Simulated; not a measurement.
## Lattice dynamics of NbC (Niobocarbide, Fm-3m)

The cell of NbC (Niobocarbide, Fm-3m) is at rest. What are its phonons? After the zone centre comes a 4×4×4 q mesh on a 16×16×16 k mesh.

Main program and level: unnamed code; DFT PBEsol, scalar-relativistic, plane waves, PAW; PAW set soft_1.

### Step 1. The starting structure

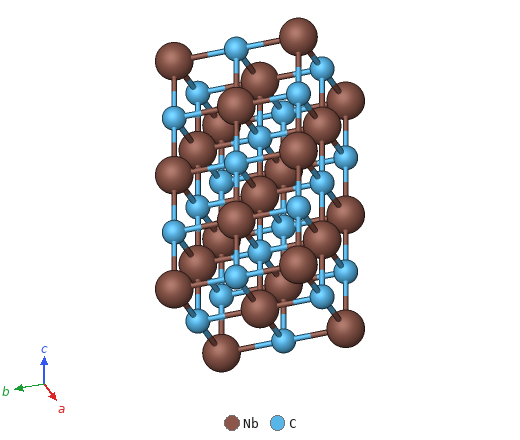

The cell as given, from a free direction (niobium brown, carbon blue). 1×1×2 cells are drawn. This picture shows the conventional cell, with its axes. Some periodic images of atoms are drawn too.

### Step 2. Linear response at the zone centre

The cell comes from relaxations at this level that are not shown. The zone centre comes first: it holds the modes that light can see, as far as symmetry allows. No field response is asked, since the mesh shows no gap.

Input file input.yaml:

```yaml
crystal:
  lattice:
    - [0.0, 2.2248820238, 2.2248820238]
    - [2.2248820238, 0.0, 2.2248820238]
    - [2.2248820238, 2.2248820238, 0.0]
  atoms:
    - { symbol: Nb, position: [0.0, 0.0, 0.0] }
    - { symbol: C, position: [0.5, 0.5, 0.5] }
kpoints:
  mp_grid: { grid: [16, 16, 16] }
hamiltonian:
  xc: pbesol
  pseudopotentials: { kind: paw, paw: { folder: soft_1 }, xc_functional: pbe }
scf:
  occupations: { method: methfessel_paxton, width: 0.2 }
output:
  eigenvalues: true
phonons:
  method: dfpt
```

On the command line:

```console
> dft run input.yaml --threads 4 --pin off --max-ram 10240MiB --backend cpu --events-out ev --progress --plain --runs-dir out
```

Numbers of over 12 decimals in the logs are rounded to 6 here.

The program printed:

```text
Engine: dft, x86_64-unknown-linux-gnu
Pseudopotentials: kind: paw
Pseudopotential: Nb, paw, valence charge 13, recommended cutoff 420 eV (normal), soft_1/Nb.paw
Pseudopotential: C, paw, valence charge 4, recommended cutoff 420 eV (normal), soft_1/C.paw
Functional definition: PBEsol
  exchange = pbesol_x
  correlation = pbesol_c
Crystal: 2 atoms, lattice volume = 22.027 Å³
Basis set: ecut = 420 eV, 411 PW (Γ), exchange–correlation on 48×48×48 points (8 copies of the dense FFT grid, shifted against one another)
Bands: 13, of which v1, the nominal top of the filled ones, is band 9 counted from 1 (8 counted from 0)
Symmetry: 48 space group operations
k-points: 349 of 4096 (irreducible under 8 space group operations, time reversal used)
Non-local potential: Nb, projectors of the file, l = 0: 3, l = 1: 2, l = 2: 2, l = 3: 1
Non-local potential: C, projectors of the file, l = 0: 2, l = 1: 2, l = 2: 1
PAW form: soft (Blöchl's): semilocal exchange-correlation on the pseudo side does not see the compensation charge
PAW frozen core: Nb, regenerated for the run's functional, and the local potential with it (the file was generated under x = pbe(κ = 0.804, μ = 0.219515), c = pbe(β = 0.066725))
PAW frozen core: C, regenerated for the run's functional, and the local potential with it (the file was generated under x = pbe(κ = 0.804, μ = 0.219515), c = pbe(β = 0.066725))
PAW one-centre angular grid: Nb, 590 points (default); XC on 64 Gauss nodes
PAW one-centre angular grid: C, 110 points (default); XC on 64 Gauss nodes
Initial density: superposition of atomic densities (chi_scale 0.1, normalization cell, long waves kept (reshape's long-wave potential 0.00 eV rms))
Initial wavefunctions: pseudopotential atomic-orbital guess
Functional: x = pbesol(κ = 0.804, μ = 0.123457), c = pbesol(β = 0.046)
SCF iter   1: F=—  HF=-4745.563179 eV  |F-HF|=—  |Δ(HF+E_count)|=         —  Δρ=1.61e-1  dr2=8.31e0  ethr=3.10e-3  ⟨swp⟩=5.0  Hψ=48724  notcnv=0  defer=2
automatic band count: the SCF goes on with 17 bands, as 13 were too few: they end inside the smearing window of the response
preconditioner: auto → none  [metal: Δε(μ)=0.009 eV  Ē_g=15.010 eV  σ=0.200 eV  W_gap=0.04  n_scr=8 (ndim 8)  ℏωp=23.7 eV  f_vac=0.000  D(μ)=0.69/eV (n_scr^D=0)  sad-step TF]
SCF iter   2: F=—  HF=-4744.605764 eV  |F-HF|=—  |Δ(HF+E_count)|=   9.57e-1  S|Δr|=    0.00e0  Δρ=1.21e-1  dr2=4.70e0  ethr=3.10e-3  ⟨swp⟩=2.0  Hψ=10487  notcnv=0  defer=1083
SCF iter   3: F=—  HF=-4743.505183 eV  |F-HF|=—  |Δ(HF+E_count)|=    1.10e0  S|Δr|=    0.00e0  Δρ=3.48e-2  dr2=3.85e-1  ethr=3.10e-3  ⟨swp⟩=3.1  Hψ=9406  notcnv=0  defer=1083
SCF iter   4: F=—  HF=-4743.416616 eV  |F-HF|=—  |Δ(HF+E_count)|=   8.86e-2  S|Δr|=    0.00e0  Δρ=1.29e-3  dr2=2.52e-4  ethr=2.27e-3  ⟨swp⟩=2.0  Hψ=10145  notcnv=0  defer=1114
SCF iter   5: F=—  HF=-4743.416662 eV  |F-HF|=—  |Δ(HF+E_count)|=   4.55e-5  S|Δr|=    0.00e0  Δρ=4.45e-4  dr2=5.64e-5  ethr=1.48e-6  ⟨swp⟩=2.0  Hψ=7523  notcnv=0  defer=1114
SCF iter   6: F=—  HF=-4743.416644 eV  |F-HF|=—  |Δ(HF+E_count)|=   1.82e-5  S|Δr|=    0.00e0  Δρ=7.23e-5  dr2=1.56e-6  ethr=3.32e-7  ⟨swp⟩=2.6  Hψ=7812  notcnv=0  defer=1114
SCF iter   7: F=—  HF=-4743.416643 eV  |F-HF|=—  |Δ(HF+E_count)|=   3.64e-7  S|Δr|=    0.00e0  Δρ=1.31e-5  dr2=5.31e-8  ethr=9.20e-9  ⟨swp⟩=2.0  Hψ=6240  notcnv=0  defer=1114
SCF iter   8: F=—  HF=-4743.416643 eV  |F-HF|=—  |Δ(HF+E_count)|=   1.21e-8  S|Δr|=    0.00e0  Δρ=5.84e-7  dr2=6.76e-11  ethr=3.12e-10  ⟨swp⟩=2.3  Hψ=7181  notcnv=0  defer=1114
SCF iter   9: F=-4743.416643 eV  HF=-4743.416643 eV  |F-HF|=0.00e0  |Δ(HF+E_count)|=  8.19e-12  S|Δr|=    0.00e0  Δρ=2.96e-8  dr2=2.92e-14  ethr=1.00e-12  ⟨swp⟩=10.4  Hψ=29690  notcnv=0
SCF 1 converged in 9 iterations: F = -4743.416643 eV  dr2 = 2.92e-14
  greatest PAW one-centre occupation: 0.998 electrons in one spin orbital (limit 2), on the Nb atom at site 0 (counted from 0), in its partial waves of l = 0
DFPT response loops at Γ: preconditioner auto → Kerker (q_TF=auto, 2.613 Å⁻¹) (partly filled bands, converged f_vac=0.000); β = 1.00, the filter's whole step (`scf.mixing.beta` (0.50) is not read by the response loops under this deck's `scf.mixing.preconditioner`; to damp them name `kerker` or `kerker_dos`, under which they read `scf.mixing.beta`, and type it under 1.00, their step now; both keys bind the ground state too); Broyden in place of MSR1
SCF converged after 9 iterations
Stability not checked: this state was not tested for a lower state beside it, because cold or Methfessel-Paxton smearing, or corrected tetrahedra, fill the levels in a way that the test cannot read (fill_not_monotonic; see scf.lower_state_search)
Free energy (F): -4743.416643 eV
Harris-Foulkes:  -4743.416643 eV  (|F-HF|=0.00e0)
Internal energy: -4743.416509 eV  (E = F + TS)
E sigma→0 (E₀):  -4743.416610 eV
Entropy (-TS):   -0.000135 eV (-0.067 meV/atom)
Fermi energy:    18.956881 eV
Step filling:    the computed levels leave a gap of 0.0000 eV = 0.0 smearing widths at the electron count; against every level under it full and every level over it empty, smearing changes F+E_penalty+E_count by +0.099 meV and its σ→0 estimate by +0.132 meV
--- Per-component energies (eV) ---
  E_band       = -29.330640
  E_kinetic    = 460.964165
  E_local      = -640.974985  (includes V_loc(G=0)·N_el)
  E_nonlocal   = 117.316457
  E_hartree    = 209.414212
  E_xc         = -213.171191
  E_vxc        = -260.313681  (∫ρ·V_xc dr)
  E_paw        = -3121.394143  (= ΣΔE_a)
  E_vpaw       = -125.151066  (= ΣTr[D̂ρ^β])
  E_aug_tail   = 0.000047  (compensation charges beyond the density's cutoff)
  E_ewald      = -1555.780880
  E_core_change = 0.209810  (= ΣΔE_core)
  E_smearing   = -0.000135  (= −TS)
  E_closure    = -0.000000  (closes the sum)
  Σ components = -4743.416643   (vs F -4743.416643, Δ=0.00e0)
--- Band table (eV; the first three rows and the last of 349) ---
  k-point 0: bands = [... 5 lower, 17.6166, 17.6166, 17.6166, 18.7622, 18.7622, 18.7622, 19.3332, 19.3332, ... 4 higher]
  k-point 1: bands = [... 5 lower, 17.1550, 17.4555, 17.4555, 18.1584, 18.1584, 19.0272, 20.2985, 20.2985, ... 4 higher]
  k-point 2: bands = [... 5 lower, 16.2644, 16.6671, 16.6671, 18.2258, 18.2258, 19.4049, 21.6098, 21.6098, ... 4 higher]
  k-point 348: bands = [... 5 lower, 14.2763, 14.5435, 14.5435, 20.5402, 20.5402, 22.3040, 24.2757, 24.5431, ... 4 higher]
--- Phonons (Γ-DFPT): 2 representative perturbations + reference, on 349 of 4096 k-points (Σ response iterations 6) ---
  k mesh reduced under 8 symmetry operations, with k and −k counted as one. Each operation leaves every solved perturbation unchanged. A smaller set is not used because it would not reduce the number of displacements times k-points to solve
  ASR residual: 1.392e-5 → 0.000e0 eV/Å²; symmetrization residual: 8.479e-8 eV/Å²
  ASR residual per site (eV/Å²): 1.39e-5 3.80e-7
  Γ frequencies (cm⁻¹): 0.00 0.00 0.00 545.13 545.13 545.13
  non-analytic LO–TO correction: not included (Born effective charges unavailable; polar crystals: no LO–TO splitting at Γ)
```

It took 11 s on 4 threads of Intel Xeon Platinum 8488C (Sapphire Rapids), shared host; peak memory 0.69 GiB; 38 s of CPU time.

In the SCF lines HF is the Harris–Foulkes energy and dr2 the Hartree energy of the density residual, in eV; the loop may stop once dr2 is under the threshold and the program's other checks hold. Hψ counts applications of the Hamiltonian.

This step gave:

```
volume per atom                                         : 11.01 Å³
gap on the k-mesh                                       : 0 eV
sum-rule residual before enforcement                    : 1.39e-5 eV/Å²
point group                                             : m-3m
highest optical mode at the zone centre (no LO-TO term) : 545.1 cm⁻¹
lowest optical zone-centre mode                         : 545.1 cm⁻¹
```

Patterns of degenerate modes are one choice out of their space. Modes at Γ, with each element's share of the kinetic energy:

```csv
mode,frequency (cm⁻¹),symmetry,Nb %,C %
1,0.0,acoustic,89,11
2,0.0,acoustic,89,11
3,0.0,acoustic,89,11
4,545.1,T1u,11,89
5,545.1,T1u,11,89
6,545.1,T1u,11,89
```

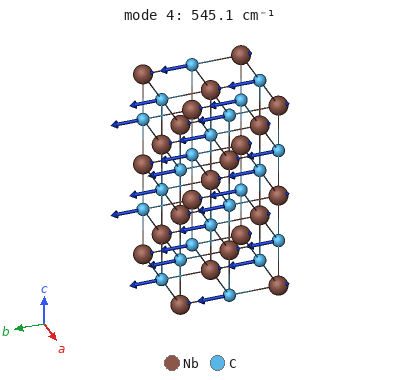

Displacement patterns of mode 4 at Γ; arrows are exaggerated. 1×1×2 conventional cells are drawn. Some periodic images of atoms are drawn too.

Before it was imposed, the acoustic sum rule was missed by 1.4e-5 eV/Å². Small misses are needed for a sound result but don't prove that mesh and cutoff are converged. The lowest optical mode is real, 545 cm⁻¹.

### Step 3. Phonons on a q mesh

Stability and thermal properties need the whole zone. Linear response on a 4×4×4 q mesh gives force constants as far as a supercell of that size would.

Edit input.yaml of step 2 so:

```diff
@@ -19 +19,8 @@
   method: dfpt
+  qmesh: [4, 4, 4]
+  temperatures: { t_max: 1000, t_step: 50 }
+  qpath:
+    path:
+      - [[0.0, 0.0, 0.0], [0.5, 0.0, 0.5], [0.625, 0.25, 0.625]]
+      - [[0.375, 0.375, 0.75], [0.0, 0.0, 0.0], [0.5, 0.5, 0.5], [0.5, 0.25, 0.75], [0.5, 0.0, 0.5]]
+    npoints: 10
```

The program printed:

```text
[...]
Crystal: 2 atoms, lattice volume = 22.027 Å³
Basis set: ecut = 420 eV, 411 PW (Γ), exchange–correlation on 48×48×48 points (8 copies of the dense FFT grid, shifted against one another)
Bands: 13, of which v1, the nominal top of the filled ones, is band 9 counted from 1 (8 counted from 0)
Symmetry: 48 space group operations
k-points: 145 of 4096
[...]
SCF iter   1: F=—  HF=-4745.563192 eV  |F-HF|=—  |Δ(HF+E_count)|=         —  Δρ=1.61e-1  dr2=8.31e0  ethr=3.10e-3  ⟨swp⟩=5.0  Hψ=20228  notcnv=0  defer=1
[...]
SCF iter   9: F=-4743.416643 eV  HF=-4743.416643 eV  |F-HF|=0.00e0  |Δ(HF+E_count)|=  2.73e-12  S|Δr|=    0.00e0  Δρ=2.97e-8  dr2=2.87e-14  ethr=1.00e-12  ⟨swp⟩=10.4  Hψ=12262  notcnv=0
SCF 1 converged in 9 iterations: F = -4743.416643 eV  dr2 = 2.87e-14
[...]
phonons: the bands overlap, so this run is a metal and interpolates without the dipole-dipole term. If the crystal is really an insulator or semiconductor, its LO-TO splitting is missing
NSCF: frozen V_eff on 145 k-points
[...]
DFPT response loops at q = (0, 0, 0) (fractional): preconditioner auto → Kerker (q_TF=auto, 2.613 Å⁻¹) (partly filled bands, converged f_vac=0.000); β = 1.00, the filter's whole step (`scf.mixing.beta` (0.50) is not read by the response loops under this deck's `scf.mixing.preconditioner`; to damp them name `kerker` or `kerker_dos`, under which they read `scf.mixing.beta`, and type it under 1.00, their step now; both keys bind the ground state too); Broyden in place of MSR1
[...]
SCF converged after 9 iterations
[...]
Free energy (F): -4743.416643 eV
[...]
Internal energy: -4743.416509 eV  (E = F + TS)
E sigma→0 (E₀):  -4743.416610 eV
Entropy (-TS):   -0.000135 eV (-0.067 meV/atom)
Fermi energy:    18.956881 eV
[...]
--- Band table (eV; the first three rows and the last of 145) ---
  k-point 0: bands = [... 5 lower, 17.6166, 17.6166, 17.6166, 18.7622, 18.7622, 18.7622, 19.3332, 19.3332, ... 4 higher]
  k-point 1: bands = [... 5 lower, 17.1550, 17.4555, 17.4555, 18.1584, 18.1584, 19.0272, 20.2985, 20.2985, ... 4 higher]
  k-point 2: bands = [... 5 lower, 16.2644, 16.6671, 16.6671, 18.2258, 18.2258, 19.4049, 21.6098, 21.6098, ... 4 higher]
  k-point 144: bands = [... 5 lower, 14.2763, 14.5435, 14.5435, 20.5402, 20.5402, 22.3040, 24.2757, 24.5431, ... 4 higher]
--- Phonons (Γ-DFPT): 2 representative perturbations + reference (Σ response iterations 6) ---
  ASR residual: 6.149e-6 → 0.000e0 eV/Å²; symmetrization residual: 1.571e-6 eV/Å²
  ASR residual per site (eV/Å²): 6.15e-6 1.98e-7
  Γ frequencies (cm⁻¹): 0.00 0.00 0.00 545.13 545.13 545.13
--- Phonons (arbitrary-q DFPT): 8 irreducible q on the 4×4×4 mesh ---
  q = [0.0000, 0.0000, 0.0000] (star 1, of the zone-centre solve; hermiticity 2.70e-7, symmetrization 9.00e-14): -0.00 -0.00 0.00 545.13 545.13 545.13
  q = [0.0000, 0.0000, 0.2500] (star 8, 2 solved perturbations on 2176 of 4096 k-point pairs; hermiticity 1.52e-7, symmetrization 3.62e-14): 144.19 144.19 222.34 571.78 571.78 622.20
[...]
q = [0.0000, 0.2500, 0.2500] (star 6, 4 solved perturbations in 3616 linear systems a pass and spin channel, the states on 1160 of 4096 k-point pairs; hermiticity 2.49e-7, symmetrization 2.38e-14): 156.71 156.71 204.49 546.54 546.54 630.28
[...]
sum rule: each row above includes the acoustic sum rule's correction from the zone centre's row sums; it moved no ω² by more than (0.13 cm⁻¹)²
  mesh force constants: q→R imaginary residual 2.97e-18; ASR residual 6.149e-6 → 0.000e0 eV/Å²; symmetrization residual 1.776e-14 eV/Å²
  interpolated dispersion: 62 rows × 6 modes
  density of states and harmonic sums: on the 24×24×24 q-mesh, interpolated from the force constants of a 4×4×4 supercell (no non-analytic term)
  largest difference from the sums on the solved wave vectors: F 8.07e-3 eV, S 1.21e-5 and C_V 4.02e-6 eV/K
  zero-point energy: 0.143958 eV/cell   skipped modes (ω ≤ 0): 3   left out of the sums: 3.62e-5 of the cell's modes: C_V's classical limit lies that fraction below 3 k_B per atom; for a crystal, a wire or a layer, F and S can be off by more, and a phonons.interpolated_qmesh denser along its periods is the remedy for the sampling
```

It took 4.7 min on 4 threads; peak memory 3.3 GiB.

Numbers from this step:

* sum-rule residual before enforcement: 6.15e-6 eV/Å²
* lowest frequency on the path: 0 cm⁻¹
* highest frequency on the path or at a solved wavevector: 656.1 cm⁻¹
* mean frequency: 387.1 cm⁻¹
* Debye temperature (second moment): 811 K
* logarithmic mean frequency: 328 cm⁻¹
* lowest mode on the q mesh (acoustic modes at Γ apart): 112.9 cm⁻¹
* zero-point energy per atom: 71.98 meV
* heat capacity at 300 K: 18.35 J/(mol atoms K)
* vibrational entropy at 300 K: 17.51 J/(mol atoms K)
* edges of the widest gap between branches, on path and mesh: 242, 543.8 cm⁻¹

Frequencies (cm⁻¹) solved at each irreducible wavevector; negative means imaginary. Frequencies by wavevector, by row:

```csv
q in reciprocal lattice units,star,mode 1,mode 2,mode 3,mode 4,mode 5,mode 6
0 0 0,1,0,0,0,545.1,545.1,545.1
0 0 0.25,8,144.2,144.2,222.3,571.8,571.8,622.2
0 0 -0.5,4,112.9,112.9,154,596.5,596.5,656.1
0 0.25 0.25,6,156.7,156.7,204.5,546.5,546.5,630.3
0 0.25 -0.5,24,184.7,199.3,231.9,574.8,589.2,604.7
0 0.25 -0.25,12,144.1,182.6,199.8,544.2,597.1,635.7
0 -0.5 -0.5,3,207.9,207.9,242,561.1,561.1,596
0.25 -0.5 -0.25,6,189.2,227.1,227.1,555,555,605.5
```

Interpolated from a 4×4×4 q mesh. Phonon branches along the path, in cm⁻¹:

```csv
point,branch 1,branch 2,branch 3,branch 4,branch 5,branch 6
Γ,0,0,0,545,545,545
X,208,208,242,561,561,596
U,189,228,233,564,577,597
jump to K,189,228,233,564,577,597
Γ,0,0,0,545,545,545
L,113,113,154,596,596,656
W,189,227,227,555,555,606
X,208,208,242,561,561,596
```

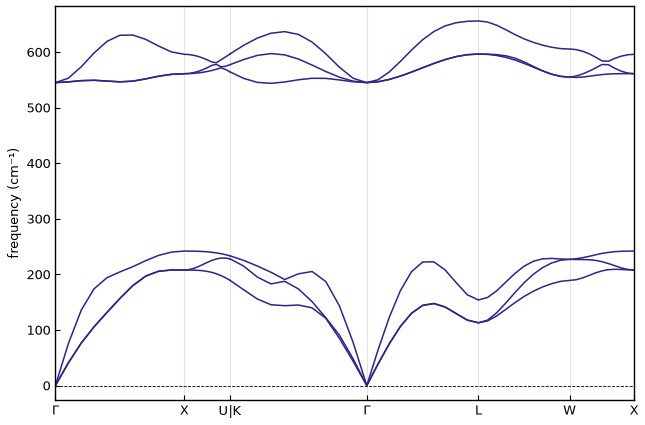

Phonon branches along the path.

(Continued in part 2 of 2.)

[Logs are printed without paths, hosts, clocks, repeated set-up lines and the standing remarks that a program may print on its own settings, such as how far it seeks lower states.]

[Hosts, paths, dates, database ids (printed as entryN), source tags and the programs' standing remarks are cut or masked in the printed files.]
